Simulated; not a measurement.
Run report: GdAl, single-point calculation

- system: GdAl (Pm-3m, 2 atoms in the cell)
- method: DFT, r2SCAN, PAW with the program's default frozen-core files, scalar-relativistic, no spin polarisation

The structure derives from a Materials Project entry. Its volume is 0.92 times that of the source entry. It belongs to a series of runs on one base structure; here: volume scaled by 0.92, no spin polarisation, PAW files. Figures and captions count atoms from 1; the log counts them from 0 in places.

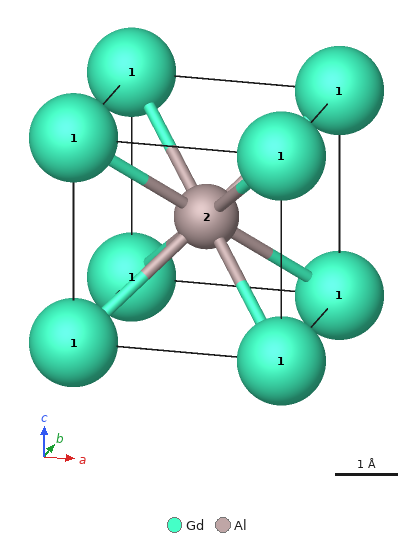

*The structure as given in the input (ball-and-stick view of the cell of the calculation, seen at an oblique angle; atoms are numbered from 1 in the order of the input).*

**The input**
```yaml
crystal:
  lattice:
    - [3.5285173748, 0.0, 0.0]
    - [0.0, 3.5285173748, 0.0]
    - [0.0, 0.0, 3.5285173748]
  atoms:
    - { symbol: Gd, position: [0.0, 0.0, 0.0] }
    - { symbol: Al, position: [0.5, 0.5, 0.5] }
kpoints:
  mp_grid: { grid: [9, 9, 9] }
scf:
  occupations: { method: fermi_dirac, width: 0.05 }
hamiltonian:
  xc: r2scan
  pseudopotentials: { kind: paw }
output:
  forces: true
  stress: true
  eigenvalues: true
```

Hardware: 1 thread of Arm Neoverse V1, 24 GiB of memory available, shared host.

Launched with:
```bash
dft run input.yaml --threads 1 --pin off --max-ram 3072MiB --backend cpu --events-out ev --progress --plain --runs-dir out
```

**What the program printed**
```
band count auto-derived: 17 (N_el = 21.0; filled up to band 11; 15 by the electrons, moments and atoms)
Engine: dft, aarch64-unknown-linux-gnu
Pseudopotentials: kind: paw
Pseudopotential: Gd, paw, valence charge 18, recommended cutoff 500 eV (meta_gga), Gd.paw
Pseudopotential: Al, paw, valence charge 3, recommended cutoff 500 eV (meta_gga), Al.paw
Functional definition: r2SCAN
  parameter k0 = 0.174
  parameter k1 = 0.065
  parameter a1 = 4.9479
  exchange = r2scan_x(k0 = k0, k1 = k1, a1 = a1)
  correlation = r2scan_c
Crystal: 2 atoms, lattice volume = 43.932 Å³
Basis set: ecut = 500 eV, 1141 PW (Γ), exchange–correlation on 108×108×108 points (64 copies of the dense FFT grid, shifted against one another)
Bands: 17, of which v1, the nominal top of the filled ones, is band 11 counted from 1 (10 counted from 0)
Symmetry: 48 space group operations
Space group: Pm-3m (ITA 221), of the structure as read, at distance tolerance 3.5e-5 Å
k-points: 35 of 729
Non-local potential: Gd, projectors of the file, l = 0: 3, l = 1: 2, l = 2: 2, l = 3: 3
Non-local potential: Al, projectors of the file, l = 0: 2, l = 1: 2, l = 2: 1
PAW form: soft (Blöchl's): semilocal exchange-correlation on the pseudo side does not see the compensation charge
PAW frozen core: Gd, regenerated for the run's functional (the file was generated under x = pbe(κ = 0.804, μ = 0.2195149727645171), c = pbe(β = 0.06672455060314922))
PAW frozen core: Al, regenerated for the run's functional (the file was generated under x = pbe(κ = 0.804, μ = 0.2195149727645171), c = pbe(β = 0.06672455060314922))
PAW one-centre angular grid: Gd, 2702 points (default); XC on 224 Gauss nodes
PAW one-centre angular grid: Al, 302 points (default); XC on 160 Gauss nodes
Initial density: superposition of atomic densities (chi_scale 0.1, normalization cell, long waves kept (reshape's long-wave potential 0.00 eV rms))
Initial wavefunctions: pseudopotential atomic-orbital guess
Functional: x = r2scan, c = r2scan; τ floored in thin density (d = 2e-4 eV/Å³)
SCF iter   1: F=—  HF=-9876.732725 eV  |F-HF|=—  |Δ(HF+E_count)|=         —  Δρ=3.45e-2  dr2=3.91e-1  dr2_τ=1.48e-2  ethr=3.10e-3  ⟨swp⟩=5.4  Hψ=2706  notcnv=0
preconditioner: auto → none  [metal: Δε(μ)=0.003 eV  Ē_g=8.759 eV  σ=0.050 eV  W_gap=0.02  n_scr=6 (ndim 8)  ℏωp=24.4 eV  f_vac=0.000  D(μ)=37.01/eV (n_scr^D=1364)  sad-step TF]
SCF iter   2: F=—  HF=-9876.970068 eV  |F-HF|=—  |Δ(HF+E_count)|=   2.37e-1  Δρ=1.36e-2  dr2=7.56e-2  dr2_τ=4.31e-3  ethr=1.86e-3  ⟨swp⟩=2.2  Hψ=1285  notcnv=0
SCF iter   3: F=—  HF=-9876.776628 eV  |F-HF|=—  |Δ(HF+E_count)|=   1.93e-1  Δρ=8.02e-3  dr2=2.48e-2  dr2_τ=7.02e-4  ethr=3.60e-4  ⟨swp⟩=2.4  Hψ=1228  notcnv=0
SCF iter   4: F=—  HF=-9876.849002 eV  |F-HF|=—  |Δ(HF+E_count)|=   7.24e-2  Δρ=3.86e-3  dr2=6.20e-3  dr2_τ=4.58e-5  ethr=1.18e-4  ⟨swp⟩=2.5  Hψ=1082  notcnv=0
SCF iter   5: F=—  HF=-9876.807189 eV  |F-HF|=—  |Δ(HF+E_count)|=   4.18e-2  Δρ=2.90e-3  dr2=2.72e-3  dr2_τ=9.08e-6  ethr=2.95e-5  ⟨swp⟩=2.4  Hψ=1176  notcnv=0
SCF iter   6: F=—  HF=-9876.770049 eV  |F-HF|=—  |Δ(HF+E_count)|=         —  Δρ=4.90e-2  dr2=1.21e-1  dr2_τ=2.13e-2  ethr=1.29e-5  ⟨swp⟩=2.0  Hψ=1309  notcnv=0
Mixer restart at iter 6: flushing history
SCF iter   7: F=—  HF=-9878.909993 eV  |F-HF|=—  |Δ(HF+E_count)|=    2.14e0  Δρ=9.06e-3  dr2=1.54e-2  dr2_τ=1.97e-3  ethr=1.29e-5  ⟨swp⟩=3.8  Hψ=1682  notcnv=0
SCF iter   8: F=—  HF=-9879.161897 eV  |F-HF|=—  |Δ(HF+E_count)|=   2.52e-1  Δρ=1.44e-2  dr2=9.76e-2  dr2_τ=3.32e-3  ethr=1.29e-5  ⟨swp⟩=3.4  Hψ=1892  notcnv=0  recentre
SCF iter   9: F=—  HF=-9878.933914 eV  |F-HF|=—  |Δ(HF+E_count)|=   2.28e-1  Δρ=5.81e-4  dr2=8.02e-5  dr2_τ=6.89e-6  ethr=1.29e-5  ⟨swp⟩=3.3  Hψ=1785  notcnv=0
SCF iter  10: F=—  HF=-9878.933993 eV  |F-HF|=—  |Δ(HF+E_count)|=         —  Δρ=6.20e-5  dr2=1.24e-6  dr2_τ=2.55e-7  ethr=3.82e-7  ⟨swp⟩=2.4  Hψ=897  notcnv=0
Mixer restart at iter 10: flushing history
SCF iter  11: F=—  HF=-9878.933982 eV  |F-HF|=—  |Δ(HF+E_count)|=   1.10e-5  Δρ=3.72e-5  dr2=5.79e-7  dr2_τ=1.00e-7  ethr=5.90e-9  ⟨swp⟩=2.0  Hψ=975  notcnv=0
SCF iter  12: F=—  HF=-9878.933988 eV  |F-HF|=—  |Δ(HF+E_count)|=   6.04e-6  Δρ=3.67e-5  dr2=5.34e-7  dr2_τ=2.48e-9  ethr=2.76e-9  ⟨swp⟩=2.0  Hψ=976  notcnv=0
SCF iter  13: F=—  HF=-9878.933985 eV  |F-HF|=—  |Δ(HF+E_count)|=   2.88e-6  Δρ=2.69e-5  dr2=2.67e-7  dr2_τ=7.38e-10  ethr=2.54e-9  ⟨swp⟩=2.6  Hψ=902  notcnv=0
SCF iter  14: F=—  HF=-9878.933983 eV  |F-HF|=—  |Δ(HF+E_count)|=   2.54e-6  Δρ=1.17e-5  dr2=5.56e-8  dr2_τ=1.81e-10  ethr=1.27e-9  ⟨swp⟩=2.0  Hψ=971  notcnv=0
SCF iter  15: F=-9878.933982 eV  HF=-9878.933982 eV  |F-HF|=8.78e-8  |Δ(HF+E_count)|=   6.62e-7  Δρ=1.38e-5  dr2=7.95e-8  dr2_τ=4.36e-11  ethr=2.65e-10  ⟨swp⟩=3.9  Hψ=2545  notcnv=0
SCF 1 converged in 15 iterations: F = -9878.933982 eV  dr2 = 7.95e-8
  greatest PAW one-centre occupation: 0.981 electrons in one spin orbital (limit 2), on the Gd atom at site 0 (counted from 0), in its partial waves of l = 0
Symmetry: 6 space group operations
k-points: 125 of 729
SCF iter   1: F=-9876.457450 eV  HF=-9876.732709 eV  |F-HF|=2.75e-1  |Δ(HF+E_count)|=         —  Δρ=3.45e-2  dr2=3.91e-1  dr2_τ=1.48e-2  ethr=3.10e-3  ⟨swp⟩=5.4  Hψ=9620  notcnv=0
SCF iter   2: F=-9876.640908 eV  HF=-9876.969976 eV  |F-HF|=3.29e-1  |Δ(HF+E_count)|=   2.37e-1  Δρ=1.36e-2  dr2=7.56e-2  dr2_τ=4.30e-3  ethr=1.86e-3  ⟨swp⟩=2.2  Hψ=4598  notcnv=0
SCF iter   3: F=-9876.662355 eV  HF=-9876.776623 eV  |F-HF|=1.14e-1  |Δ(HF+E_count)|=   1.93e-1  Δρ=8.02e-3  dr2=2.48e-2  dr2_τ=7.01e-4  ethr=3.60e-4  ⟨swp⟩=2.4  Hψ=4370  notcnv=0
SCF iter   4: F=-9876.676970 eV  HF=-9876.848984 eV  |F-HF|=1.72e-1  |Δ(HF+E_count)|=   7.24e-2  Δρ=3.86e-3  dr2=6.20e-3  dr2_τ=4.57e-5  ethr=1.18e-4  ⟨swp⟩=2.4  Hψ=3871  notcnv=0
SCF iter   5: F=-9876.683477 eV  HF=-9876.807167 eV  |F-HF|=1.24e-1  |Δ(HF+E_count)|=   4.18e-2  Δρ=2.90e-3  dr2=2.72e-3  dr2_τ=9.10e-6  ethr=2.95e-5  ⟨swp⟩=2.3  Hψ=4046  notcnv=0
SCF iter   6: F=-9879.288816 eV  HF=-9876.770044 eV  |F-HF|=2.52e0  |Δ(HF+E_count)|=         —  Δρ=4.95e-2  dr2=1.29e-1  dr2_τ=2.35e-2  ethr=1.29e-5  ⟨swp⟩=2.0  Hψ=4755  notcnv=0
Mixer restart at iter 6: flushing history
iteration 6: the lowest order of the open f orbitals that was found in this iteration's bands is taken; the next order that was found lies 5 meV over it there
SCF iter   7: F=-9879.269053 eV  HF=-9879.287919 eV  |F-HF|=1.89e-2  |Δ(HF+E_count)|=    2.52e0  Δρ=1.12e-2  dr2=3.51e-2  dr2_τ=4.03e-3  ethr=1.29e-5  ⟨swp⟩=4.5  Hψ=6753  notcnv=0
SCF iter   8: F=-9879.033623 eV  HF=-9879.735209 eV  |F-HF|=7.02e-1  |Δ(HF+E_count)|=   4.47e-1  Δρ=2.34e-2  dr2=2.59e-1  dr2_τ=8.12e-3  ethr=1.29e-5  ⟨swp⟩=4.8  Hψ=7130  notcnv=0  defer=95  recentre
SCF iter   9: F=-9879.307134 eV  HF=-9879.309320 eV  |F-HF|=2.19e-3  |Δ(HF+E_count)|=   4.26e-1  Δρ=8.24e-4  dr2=5.54e-5  dr2_τ=1.14e-5  ethr=1.29e-5  ⟨swp⟩=4.4  Hψ=7391  notcnv=0
SCF iter  10: F=-9879.307444 eV  HF=-9879.309042 eV  |F-HF|=1.60e-3  |Δ(HF+E_count)|=         —  Δρ=4.96e-4  dr2=8.82e-5  dr2_τ=3.55e-7  ethr=2.64e-7  ⟨swp⟩=2.0  Hψ=4629  notcnv=0
Mixer restart at iter 10: flushing history
SCF iter  11: F=-9879.307495 eV  HF=-9879.307723 eV  |F-HF|=2.28e-4  |Δ(HF+E_count)|=   1.32e-3  Δρ=3.38e-4  dr2=5.26e-5  dr2_τ=9.23e-6  ethr=2.64e-7  ⟨swp⟩=2.0  Hψ=4004  notcnv=0  defer=8
SCF iter  12: F=-9879.307578 eV  HF=-9879.308313 eV  |F-HF|=7.36e-4  |Δ(HF+E_count)|=   5.90e-4  Δρ=3.57e-4  dr2=4.57e-5  dr2_τ=1.17e-7  ethr=2.50e-7  ⟨swp⟩=2.0  Hψ=3930  notcnv=0
SCF iter  13: F=-9879.307648 eV  HF=-9879.307908 eV  |F-HF|=2.60e-4  |Δ(HF+E_count)|=   4.05e-4  Δρ=1.85e-4  dr2=1.12e-5  dr2_τ=1.26e-7  ethr=2.18e-7  ⟨swp⟩=2.0  Hψ=3463  notcnv=0  defer=2
SCF iter  14: F=-9879.307689 eV  HF=-9879.307696 eV  |F-HF|=7.13e-6  |Δ(HF+E_count)|=   2.12e-4  Δρ=3.01e-5  dr2=2.53e-7  dr2_τ=5.69e-9  ethr=5.33e-8  ⟨swp⟩=2.1  Hψ=3496  notcnv=0  defer=19
SCF iter  15: F=-9879.307690 eV  HF=-9879.307690 eV  |F-HF|=2.87e-7  |Δ(HF+E_count)|=   5.65e-6  Δρ=2.40e-6  dr2=9.21e-10  dr2_τ=9.71e-11  ethr=1.20e-9  ⟨swp⟩=2.5  Hψ=3562  notcnv=0  defer=28
SCF iter  16: F=-9879.307707 eV  HF=-9879.307307 eV  |F-HF|=4.00e-4  |Δ(HF+E_count)|=         —  Δρ=1.80e-3  dr2=1.47e-4  dr2_τ=3.12e-5  ethr=4.39e-12  ⟨swp⟩=6.5  Hψ=7633  notcnv=0  defer=41
Mixer restart at iter 16: flushing history
SCF iter  17: F=-9879.307729 eV  HF=-9879.307706 eV  |F-HF|=2.25e-5  |Δ(HF+E_count)|=   3.99e-4  Δρ=4.51e-4  dr2=9.84e-6  dr2_τ=2.04e-6  ethr=4.39e-12  ⟨swp⟩=4.3  Hψ=6252  notcnv=0  defer=41
SCF iter  18: F=-9879.307730 eV  HF=-9879.307731 eV  |F-HF|=1.01e-6  |Δ(HF+E_count)|=   2.46e-5  Δρ=5.72e-5  dr2=6.23e-7  dr2_τ=4.41e-8  ethr=4.39e-12  ⟨swp⟩=4.3  Hψ=5841  notcnv=0  defer=40
SCF iter  19: F=-9879.307730 eV  HF=-9879.307731 eV  |F-HF|=3.23e-7  |Δ(HF+E_count)|=   3.32e-7  Δρ=1.56e-5  dr2=9.03e-8  dr2_τ=5.31e-9  ethr=4.39e-12  ⟨swp⟩=4.2  Hψ=5387  notcnv=0  defer=43
SCF iter  20: F=-9879.307730 eV  HF=-9879.307730 eV  |F-HF|=2.27e-8  |Δ(HF+E_count)|=   2.10e-7  Δρ=8.14e-6  dr2=2.45e-8  dr2_τ=6.02e-10  ethr=4.39e-12  ⟨swp⟩=5.0  Hψ=10539  notcnv=0
SCF 2 converged in 20 iterations: F = -9879.307730 eV  dr2 = 2.45e-8
SCF converged after 20 iterations
Free energy (F): -9879.307730 eV
Harris-Foulkes:  -9879.307730 eV  (|F-HF|=2.27e-8)
Internal energy: -9879.269086 eV  (E = F + TS)
E sigma→0 (E₀):  -9879.288408 eV
Entropy (-TS):   -0.038644 eV (-19.322 meV/atom)
Fermi energy:    11.811775 eV
--- Per-component energies (eV) ---
  E_band       = 20.078197
  E_kinetic    = 423.809719
  E_local      = -2298.145432  (includes V_loc(G=0)·N_el)
  E_nonlocal   = 317.223609
  E_hartree    = 989.155929
  E_xc         = -258.945093
  E_vxc        = -309.152773  (∫ρ·V_xc dr)
  E_paw        = -6948.050054  (= ΣΔE_a)
  E_vpaw       = -108.000714  (= ΣTr[D̂ρ^β])
  E_aug_tail   = -0.000000  (compensation charges beyond the density's cutoff)
  E_vtau       = 16.022511  (kinetic-family band-sum trace: ∫τ·v_τ [+ j·A + Jᵃ·Aᵃ] dr)
  E_ewald      = -2104.596981
  E_core_change = 0.279217  (= ΣΔE_core)
  E_smearing   = -0.038644  (= −TS)
  E_closure    = 0.000000  (closes the sum)
  Σ components = -9879.307730   (vs F -9879.307730, Δ=0.00e0)
--- Forces (eV/Å), atoms counted from 1 ---
  atom   1  Gd    -0.00000000     0.00000000     0.00000000
  atom   2  Al     0.00000000    -0.00000000     0.00000000
  max |Σ_I F_I| component: 2.63e-31 eV/Å
--- Stress (GPa, compression-positive) ---
        7.112935       0.275097       0.272812
        0.272812       7.112935       0.275097
        0.275097       0.272812       7.112935
  P = ⅓ Tr σ = 7.1129 GPa (71.129 kbar)
--- Band table (eV; the first three rows and the last of 125) ---
  k-point 0: bands = ["-31.2884", "-8.6622", "-8.6622", "-8.6140", "4.0124", "11.4275", "11.4275", "11.5013", "11.6009", "11.6497", "11.6497", "13.3596", "13.6227", "13.6227", "16.4198", "16.4198", "16.5353"]
  k-point 1: bands = ["-31.2839", "-8.7330", "-8.6546", "-8.6178", "4.2299", "11.3882", "11.4351", "11.4867", "11.5665", "11.6016", "11.7839", "13.3510", "13.6162", "13.6257", "15.6825", "15.7393", "16.2533"]
  k-point 2: bands = ["-31.2725", "-8.9313", "-8.6352", "-8.6015", "4.8424", "10.8715", "11.4531", "11.4652", "11.4904", "11.5915", "12.1114", "13.3558", "13.5981", "13.6352", "14.6944", "14.7841", "16.4259"]
  k-point 124: bands = ["-31.1805", "-9.0820", "-9.0781", "-9.0328", "8.6649", "9.2979", "9.3008", "10.5996", "11.4909", "11.4919", "11.6381", "12.6448", "13.5844", "13.7892", "13.7962", "16.8156", "17.0800"]
```

**Results in brief**

| quantity | value |
| --- | --- |
| outcome | converged |
| space group (tolerance 0.01 Å) | Pm-3m (221) |
| electrons treated | 21 |
| free energy | −9879.3077 eV |
| Fermi energy | 11.812 eV |
| pressure | 7.11 GPa |
| largest force (length of the vector) | under 0.001 eV/Å |
| wall time | 62 s |
| peak memory | 0.42 GiB |

**Remarks**

Warnings of the run: the search outside the symmetry group is no proof of a minimum. The f shell of Gd is treated without spin polarisation, U or localised f states, so volume, moduli and energies can differ much from those of the real material. The cell is under a pressure of 7.1 GPa at this level, so it is not at its equilibrium volume.
